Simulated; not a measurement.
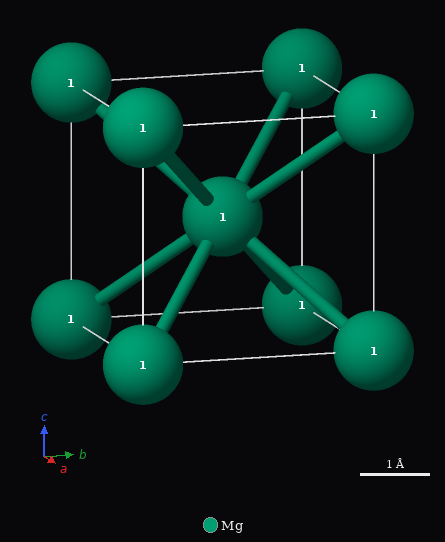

The structure as given in the input (ball-and-stick view of the cell 2 times as large as that of the calculation, set on its symmetry axes, seen slightly off an axis; atoms are numbered from 1 in the order of the input). Near neighbours in the crystal (not all of them lie inside the picture): Mg has 8 Mg at 3.05 Å.

**Run report: Mg, elastic-constant calculation**

- system: Mg (Im-3m, 1 atom in the cell)
- method: DFT, PBEsol, PAW with the program's default frozen-core files, scalar-relativistic; elastic constants from stresses of strained cells, no spin polarisation

The structure derives from an entry of the Crystallography Open Database. It belongs to a series of runs on one base structure; here: under 1 GPa. Figures and captions count atoms from 1; the log counts them from 0 in places.

### Input
```yaml
crystal:
  lattice:
    - [-1.76275145052, 1.76275145052, 1.76275145052]
    - [1.76275145052, -1.76275145052, 1.76275145052]
    - [1.76275145052, 1.76275145052, -1.76275145052]
  atoms:
    - { symbol: Mg, position: [0.0, 0.0, 0.0] }
kpoints:
  mp_grid: { grid: [26, 26, 26] }
scf:
  occupations: { method: fermi_dirac, width: 0.05 }
hamiltonian:
  xc: pbesol
  pseudopotentials: { kind: paw }
elastic:
  mode: relaxed_ion
  stencil: two_point
  amplitude: 0.005
```

Hardware: 1 thread of Intel Xeon (Sapphire Rapids), 64 GiB of memory available, shared host.

Launch command:
```bash
dft run input.yaml --threads 1 --pin off --max-ram 3072MiB --backend cpu --events-out ev --progress --plain --runs-dir out
```

### The program's output
```
Engine: dft, x86_64-unknown-linux-gnu
Pseudopotentials: kind: paw
Pseudopotential: Mg, paw, valence charge 10, recommended cutoff 420 eV (normal), Mg.paw
Functional definition: PBEsol
  exchange = pbesol_x
  correlation = pbesol_c
Crystal: 1 atoms, lattice volume = 21.910 Å³
Basis set: ecut = 420 eV, 429 PW (Γ), exchange–correlation on 48×48×48 points (8 copies of the dense FFT grid, shifted against one another)
Bands: 9, of which v1, the nominal top of the filled ones, is band 5 counted from 1 (4 counted from 0)
Symmetry: 48 space group operations
Space group: Im-3m (ITA 229), of the structure as read, at distance tolerance 2.8e-5 Å
k-points: 511 of 17576
Non-local potential: Mg, projectors of the file, l = 0: 3, l = 1: 2, l = 2: 1
PAW form: soft (Blöchl's): semilocal exchange-correlation on the pseudo side does not see the compensation charge
PAW frozen core: Mg, regenerated for the run's functional, and the local potential with it (the file was generated under x = pbe(κ = 0.804, μ = 0.2195149727645171), c = pbe(β = 0.06672455060314922))
PAW one-centre angular grid: Mg, 110 points (default); XC on 64 Gauss nodes
Initial density: superposition of atomic densities (neutral atoms: chi_scale 0, normalization atom), corrected by the library's trained network
Initial wavefunctions: pseudopotential atomic-orbital guess
Functional: x = pbesol(κ = 0.804, μ = 0.12345679012345678), c = pbesol(β = 0.046)
SCF iter   1: F=—  HF=-1912.023437 eV  |F-HF|=—  |Δ(HF+E_count)|=         —  Δρ=2.03e-3  dr2=3.36e-4  ethr=1.77e-3  ⟨swp⟩=5.9  Hψ=33026  notcnv=0
preconditioner: auto → none  [metal: Δε(μ)=0.008 eV  Ē_g=10.323 eV  σ=0.050 eV  W_gap=0.04  n_scr=0 (ndim 8)  ℏωp=11.2 eV  f_vac=0.000  D(μ)=0.41/eV (n_scr^D=0)]
SCF iter   2: F=—  HF=-1912.022957 eV  |F-HF|=—  |Δ(HF+E_count)|=   4.80e-4  Δρ=5.22e-4  dr2=2.24e-5  ethr=3.36e-6  ⟨swp⟩=2.2  Hψ=11226  notcnv=0
SCF iter   3: F=—  HF=-1912.022936 eV  |F-HF|=—  |Δ(HF+E_count)|=   2.10e-5  Δρ=7.85e-5  dr2=6.81e-7  ethr=2.24e-7  ⟨swp⟩=2.0  Hψ=7114  notcnv=0  defer=1
SCF iter   4: F=—  HF=-1912.022936 eV  |F-HF|=—  |Δ(HF+E_count)|=   2.35e-7  Δρ=1.27e-5  dr2=1.14e-8  ethr=6.81e-9  ⟨swp⟩=2.3  Hψ=6946  notcnv=0  defer=1
SCF iter   5: F=—  HF=-1912.022936 eV  |F-HF|=—  |Δ(HF+E_count)|=   1.71e-8  Δρ=1.21e-6  dr2=7.11e-11  ethr=1.14e-10  ⟨swp⟩=2.0  Hψ=7156  notcnv=0  defer=1
SCF iter   6: F=—  HF=-1912.022936 eV  |F-HF|=—  |Δ(HF+E_count)|=  5.75e-11  Δρ=9.25e-8  dr2=5.89e-13  ethr=7.11e-13 (applied; sched 1.00e-12)  ⟨swp⟩=2.0  Hψ=6947  notcnv=0  defer=1
SCF iter   7: F=-1912.022936 eV  HF=-1912.022936 eV  |F-HF|=6.82e-13  |Δ(HF+E_count)|=    0.00e0  Δρ=1.43e-9  dr2=1.95e-16  ethr=1.00e-12  ⟨swp⟩=4.1  Hψ=14438  notcnv=0
SCF 1 converged in 7 iterations: F = -1912.022936 eV  dr2 = 1.95e-16
  greatest PAW one-centre occupation: 1.000 electrons in one spin orbital (limit 2), on the Mg atom at site 0 (counted from 0), in its partial waves of l = 0
Crystal: 1 atoms, lattice volume = 21.800 Å³
Symmetry: 16 space group operations
k-points: 1330 of 17576
Initial density: handed on by an earlier stage of this run
Initial wavefunctions: those handed on with the density
iter 1 solved again at ethr=1.32e-8 eV; its pass at ethr=3.10e-3 eV (dr2=1.32e-6 eV) is discarded
SCF iter   1: F=—  HF=-1912.022187 eV  |F-HF|=—  |Δ(HF+E_count)|=         —  Δρ=6.02e-5  dr2=7.26e-7  ethr=1.32e-8  ⟨swp⟩=3.4  Hψ=119280  notcnv=0  defer=13
preconditioner: auto → none  [metal: Δε(μ)=0.004 eV  Ē_g=10.354 eV  σ=0.050 eV  W_gap=0.02  n_scr=0 (ndim 8)  ℏωp=11.2 eV  f_vac=0.000  D(μ)=0.41/eV (n_scr^D=0)]
SCF iter   2: F=—  HF=-1912.022186 eV  |F-HF|=—  |Δ(HF+E_count)|=   1.00e-6  Δρ=2.95e-5  dr2=1.66e-7  ethr=7.26e-9  ⟨swp⟩=1.0  Hψ=11955  notcnv=0  defer=13
SCF iter   3: F=—  HF=-1912.022185 eV  |F-HF|=—  |Δ(HF+E_count)|=   1.09e-7  Δρ=9.30e-7  dr2=1.11e-10  ethr=1.66e-9  ⟨swp⟩=1.9  Hψ=13614  notcnv=0  defer=13
SCF iter   4: F=—  HF=-1912.022185 eV  |F-HF|=—  |Δ(HF+E_count)|=  1.00e-11  Δρ=8.50e-8  dr2=1.15e-12  ethr=1.11e-12  ⟨swp⟩=2.0  Hψ=18381  notcnv=0  defer=13
SCF iter   5: F=—  HF=-1912.022185 eV  |F-HF|=—  |Δ(HF+E_count)|=    0.00e0  Δρ=3.34e-8  dr2=8.09e-14  ethr=1.00e-12  ⟨swp⟩=4.3  Hψ=37821  notcnv=0
SCF iter   6: F=-1912.022185 eV  HF=-1912.022185 eV  |F-HF|=1.14e-12  |Δ(HF+E_count)|=    0.00e0  Δρ=3.31e-9  dr2=6.46e-16  ethr=1.00e-12  ⟨swp⟩=3.6  Hψ=31481  notcnv=0
SCF 2 converged in 6 iterations: F = -1912.022185 eV  dr2 = 6.46e-16
Crystal: 1 atoms, lattice volume = 22.019 Å³
iter 1 solved again at ethr=3.07e-11 eV; its pass at ethr=3.10e-3 eV (dr2=3.07e-9 eV) is discarded
SCF iter   1: F=—  HF=-1912.023567 eV  |F-HF|=—  |Δ(HF+E_count)|=         —  Δρ=2.45e-5  dr2=3.03e-9  ethr=3.07e-11  ⟨swp⟩=2.1  Hψ=113536  notcnv=0  defer=14
preconditioner: auto → none  [metal: Δε(μ)=0.004 eV  Ē_g=10.288 eV  σ=0.050 eV  W_gap=0.02  n_scr=0 (ndim 8)  ℏωp=11.2 eV  f_vac=0.000  D(μ)=0.41/eV (n_scr^D=0)]
SCF iter   2: F=—  HF=-1912.023566 eV  |F-HF|=—  |Δ(HF+E_count)|=   1.21e-6  Δρ=1.23e-5  dr2=7.56e-10  ethr=3.03e-11  ⟨swp⟩=1.0  Hψ=11974  notcnv=0  defer=14
SCF iter   3: F=—  HF=-1912.023566 eV  |F-HF|=—  |Δ(HF+E_count)|=   1.11e-7  Δρ=6.57e-8  dr2=4.38e-13  ethr=7.56e-12  ⟨swp⟩=1.9  Hψ=13203  notcnv=0  defer=14
SCF iter   4: F=-1912.023566 eV  HF=-1912.023566 eV  |F-HF|=9.09e-13  |Δ(HF+E_count)|=  1.14e-12  Δρ=2.12e-8  dr2=3.45e-14  ethr=1.00e-12  ⟨swp⟩=4.3  Hψ=37881  notcnv=0
SCF 3 converged in 4 iterations: F = -1912.023566 eV  dr2 = 3.45e-14
Crystal: 1 atoms, lattice volume = 21.909 Å³
Symmetry: 8 space group operations
k-points: 2471 of 17576
iter 1 solved again at ethr=5.16e-9 eV; its pass at ethr=3.10e-3 eV (dr2=5.16e-7 eV) is discarded
SCF iter   1: F=—  HF=-1912.022871 eV  |F-HF|=—  |Δ(HF+E_count)|=         —  Δρ=4.77e-5  dr2=5.68e-7  ethr=5.16e-9  ⟨swp⟩=3.2  Hψ=220646  notcnv=0  defer=29
preconditioner: auto → none  [metal: Δε(μ)=0.003 eV  Ē_g=10.322 eV  σ=0.050 eV  W_gap=0.01  n_scr=0 (ndim 8)  ℏωp=11.2 eV  f_vac=0.000  D(μ)=0.41/eV (n_scr^D=0)]
SCF iter   2: F=—  HF=-1912.022870 eV  |F-HF|=—  |Δ(HF+E_count)|=   7.98e-7  Δρ=2.22e-5  dr2=1.16e-7  ethr=5.16e-9  ⟨swp⟩=1.0  Hψ=22208  notcnv=0  defer=29
SCF iter   3: F=—  HF=-1912.022870 eV  |F-HF|=—  |Δ(HF+E_count)|=   1.25e-8  Δρ=7.89e-7  dr2=2.85e-11  ethr=1.16e-9  ⟨swp⟩=1.0  Hψ=22208  notcnv=0  defer=29
SCF iter   4: F=—  HF=-1912.022870 eV  |F-HF|=—  |Δ(HF+E_count)|=  7.82e-11  Δρ=1.36e-7  dr2=7.50e-13  ethr=2.85e-13 (applied; sched 1.00e-12)  ⟨swp⟩=2.0  Hψ=34719  notcnv=0  defer=30
SCF iter   5: F=-1912.022870 eV  HF=-1912.022870 eV  |F-HF|=2.27e-13  |Δ(HF+E_count)|=  9.09e-13  Δρ=2.39e-8  dr2=3.63e-14  ethr=1.00e-12  ⟨swp⟩=4.9  Hψ=71801  notcnv=0
SCF 4 converged in 5 iterations: F = -1912.022870 eV  dr2 = 3.63e-14
iter 1 solved again at ethr=8.95e-12 eV; its pass at ethr=3.10e-3 eV (dr2=8.95e-10 eV) is discarded
SCF iter   1: F=—  HF=-1912.022871 eV  |F-HF|=—  |Δ(HF+E_count)|=         —  Δρ=1.75e-6  dr2=8.99e-10  ethr=8.95e-12  ⟨swp⟩=2.2  Hψ=210475  notcnv=0  defer=16
SCF iter   2: F=—  HF=-1912.022870 eV  |F-HF|=—  |Δ(HF+E_count)|=   7.34e-7  Δρ=8.13e-7  dr2=1.93e-10  ethr=8.95e-12  ⟨swp⟩=1.9  Hψ=24694  notcnv=0  defer=16
SCF iter   3: F=—  HF=-1912.022870 eV  |F-HF|=—  |Δ(HF+E_count)|=  4.07e-11  Δρ=7.69e-8  dr2=5.12e-13  ethr=1.93e-12  ⟨swp⟩=1.0  Hψ=22210  notcnv=0  defer=16
SCF iter   4: F=-1912.022870 eV  HF=-1912.022870 eV  |F-HF|=6.82e-13  |Δ(HF+E_count)|=  1.36e-12  Δρ=2.08e-8  dr2=3.84e-14  ethr=1.00e-12  ⟨swp⟩=4.2  Hψ=69711  notcnv=0
SCF 5 converged in 4 iterations: F = -1912.022870 eV  dr2 = 3.84e-14
SCF converged after 7 iterations
Free energy (F): -1912.022936 eV
Harris-Foulkes:  -1912.022936 eV  (|F-HF|=6.82e-13)
Internal energy: -1912.019587 eV  (E = F + TS)
E sigma→0 (E₀):  -1912.021262 eV
Entropy (-TS):   -0.003349 eV (-3.349 meV/atom)
Fermi energy:    6.042115 eV
--- Per-component energies (eV) ---
  E_band       = -352.181231
  E_kinetic    = 75.148033
  E_local      = -1601.530511  (includes V_loc(G=0)·N_el)
  E_nonlocal   = 96.393725
  E_hartree    = 570.632288
  E_xc         = -28.289968
  E_vxc        = -36.681779  (∫ρ·V_xc dr)
  E_paw        = -281.223557  (= ΣΔE_a)
  E_vpaw       = -26.775274  (= ΣTr[D̂ρ^β])
  E_aug_tail   = -0.000003  (compensation charges beyond the density's cutoff)
  E_ewald      = -743.208458
  E_core_change = 0.058862  (= ΣΔE_core)
  E_smearing   = -0.003349  (= −TS)
  E_closure    = 0.000000  (closes the sum)
  Σ components = -1912.022936   (vs F -1912.022936, Δ=0.00e0)
--- Forces (eV/Å), atoms counted from 1 ---
  atom   1  Mg     0.00000000     0.00000000    -0.00000000
  max |Σ_I F_I| component: 3.70e-32 eV/Å
--- Stress (GPa, compression-positive) ---
        1.008471       0.000000      -0.000000
        0.000000       1.008471       0.000000
       -0.000000      -0.000000       1.008471
  P = ⅓ Tr σ = 1.0085 GPa (10.085 kbar)
--- Band table (eV; the first three rows and the last of 511) ---
  k-point 0: bands = ["-69.6173", "-36.5385", "-36.5385", "-36.5385", "-1.1324", "19.3461", "19.3461", "19.3461", "21.4154"]
  k-point 1: bands = ["-69.6172", "-36.5391", "-36.5387", "-36.5385", "-1.0964", "18.8952", "19.1391", "19.1639", "20.9060"]
  k-point 2: bands = ["-69.6171", "-36.5408", "-36.5393", "-36.5385", "-0.9883", "17.7778", "18.6562", "18.7536", "20.2468"]
  k-point 510: bands = ["-69.6099", "-36.5684", "-36.5684", "-36.5684", "9.9974", "9.9974", "9.9974", "10.0363", "10.0363"]
--- Elastic constants: 2 strain directions × 2 members + reference (group order 48) ---
  dense FFT box of the reference and of every strained cell: 24×24×24
  strains applied: 11, 23; error gains: componentwise 1.00 (the most a stress slope's error grows in a printed constant), spectral 1.73 (1 for all six strains in a standard setting)
  C = ∂σ_k/∂η_j (tension-positive GPa; Voigt order 11 22 33 23 13 12):
        35.640     42.850     42.850      0.000      0.000      0.000
        42.850     35.640     42.850     -0.000      0.000     -0.000
        42.850     42.850     35.640     -0.000     -0.000      0.000
         0.000      0.000     -0.000     37.994      0.000     -0.000
        -0.000      0.000     -0.000     -0.000     37.994      0.000
         0.000     -0.000      0.000     -0.000      0.000     37.994
  reference stress σ⁰ (GPa):     -1.008     -1.008     -1.008      0.000      0.000     -0.000
  C* (energy form; C + prestress term) asymmetry max|C*_kj − C*_jk| = 2.132e-14 GPa — a small one proves nothing (zero by symmetry where the batch's group is 432, −43m or m−3m); a large one is finite-difference/SCF noise where every solve meets its electron count
  moduli (Voigt/Reuss/Hill, GPa): K = 40.45/40.45/40.45   G = 21.35/-10.51/5.42   E = 15.57   ν = 0.436
  mechanically stable: NO (min eigenvalue of sym C = -7.21 GPa)
  strain η (Voigt 11):  stress-route row diagonal C_11 = 35.64 GPa, energy-path curvature d²(F+E_count+ΔE)/dδ²/Ω₀ = 35.53 GPa
         δ    σ_11 (GPa)             F (eV)   n_scf  n_hpsi   n_pw
    -5.000e-3      -1.1898       -1912.0221855       6  251106    439   relax 0 steps, max|allowed force component| 0.00e0 eV/Å
     5.000e-3      -0.8334       -1912.0235657       4  195144    444   relax 0 steps, max|allowed force component| 0.00e0 eV/Å
  strain η (Voigt 23):  stress-route row diagonal C_44 = 37.99 GPa, energy-path curvature d²(F+E_count+ΔE)/dδ²/Ω₀ = 38.53 GPa
         δ    σ_23 (GPa)             F (eV)   n_scf  n_hpsi   n_pw
    -5.000e-3      -0.1900       -1912.0228705       5  406100    442   relax 0 steps, max|allowed force component| 0.00e0 eV/Å
     5.000e-3       0.1900       -1912.0228705       4  361608    442   relax 0 steps, max|allowed force component| 0.00e0 eV/Å
```

### File elastic.tsv
```
# convention: tension-positive GPa; Voigt order 11 22 33 23 13 12; engineering shear strains; stresses and constants hold the Pulay correction, whose part of sigma0, of c and of each member's stress the lines and columns named pulay_correction_..._gpa give (of
# sigma0_gpa = -1.0084707047e0 -1.0084707047e0 -1.0084707047e0 5.0954446027e-16 4.1690001295e-16 -4.1690001295e-16
# pulay_correction_sigma0_gpa = -2.1809203073e-3 -2.1809203073e-3 -2.1809203073e-3 8.4818524770e-21 -1.4136420795e-21 -3.5341051987e-22
# c_energy_asymmetry_gpa = 2.1316282073e-14
# group_order = 48
# error_gain_componentwise = 1.0000000000e0	error_gain_spectral = 1.7320508076e0
# k_voigt_gpa = 4.0446743815e1	k_reuss_gpa = 4.0446743815e1	k_hill_gpa = 4.0446743815e1
# g_voigt_gpa = 2.1354299006e1	g_reuss_gpa = -1.0509171634e1	g_hill_gpa = 5.4225636861e0
# youngs_gpa = 1.5571803983e1	poisson = 4.3583412609e-1
# min_eigenvalue_gpa = -7.2106550191e0	stable = false
# k	c_k1_gpa	c_k2_gpa	c_k3_gpa	c_k4_gpa	c_k5_gpa	c_k6_gpa	c_energy_k1_gpa	c_energy_k2_gpa	c_energy_k3_gpa	c_energy_k4_gpa	c_energy_k5_gpa	c_energy_k6_gpa	pulay_correction_c_k1_gpa	pulay_correction_c_k2_gpa	pulay_correction_c_k3_gpa	pulay_correction_c_k4_gpa	pu
```

### Key numbers

- outcome: converged
- space group (tolerance 0.01 Å): Im-3m (229)
- electrons treated: 10
- free energy: −1912.0229 eV
- Fermi energy: 6.042 eV
- pressure: 1.01 GPa
- largest force (length of the vector): under 0.001 eV/Å
- wall time: 63 s
- peak memory: 0.82 GiB
